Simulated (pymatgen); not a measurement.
# What a change of the lattice constants does to the lines of FeBiO₃

FeBiO₃ in the orthorhombic space group Pnma, with a = 5.676 Å, b = 7.797 Å and c = 5.436 Å (computed by DFT). Kinematic patterns for X-rays of 1 Å, computed for this cell and for copies with all axes scaled by −2.0 % and −1.0 %.

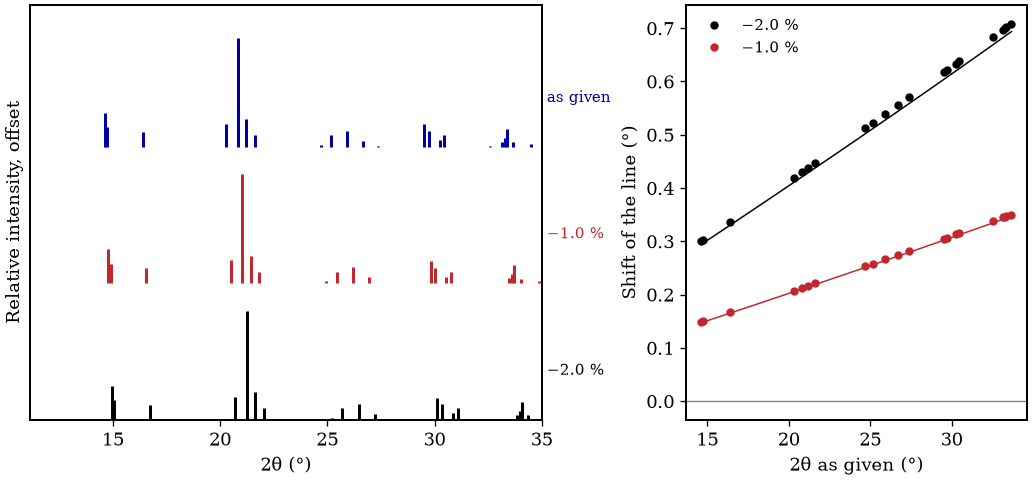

When every axis shrinks by 2.0 %, (101) at 14.63° moves by 0.30° and (103) at 33.67° by 0.71°. Differentiating Bragg's law gives Δ(2θ) = −2 tan θ · Δd/d (the curves on the right), so the same strain shifts lines at high angles most. That's why lattice constants are best taken from them. The run says nothing on whether this crystal structure is the stable one.

What the underlying runs cost (pymatgen, X-ray powder pattern, FeBiO3): 3 runs, 2.1 to 2.2 s each, on 1 thread of Arm Neoverse N1, shared host.
